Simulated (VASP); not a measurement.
# Al₂O₃: density of states

Al₂O₃ in the trigonal space group R3̄c, with a = 4.757 Å and c = 12.982 Å. An r²SCAN calculation by VASP (a plane-wave cutoff of 520 eV and 12 × 12 × 12 k-points). The cell was relaxed with r²SCAN. Zero is the top of the valence band.

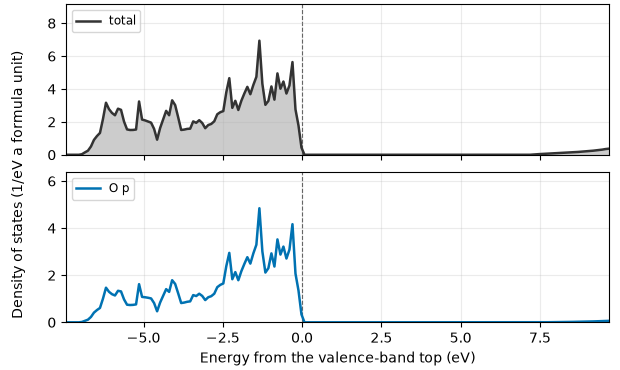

On the mesh of the run the filled and the empty states are 7.18 eV apart. From about −6.9 eV up to zero the filled states follow one another without a break and hold 18 electrons a formula unit; taken together they are mostly O p (about 60 %). The run's other 6 electrons a formula unit lie deeper. r²SCAN as a rule gives too small a gap, so the measured one is probably larger. Just above the gap the states are so sparse that the curve seems empty up to about 7.6 eV. Shares are parts of the total, and like the curves by orbital they count only what lies inside spheres round the atoms.

The run (VASP, SCF and DOS, r2SCAN, Al2O3, 10 atoms, k-mesh 12×12×12, cutoff 520 eV) took 32 min on 2 MPI ranks of AMD EPYC 7R43 (Zen 3), shared host.
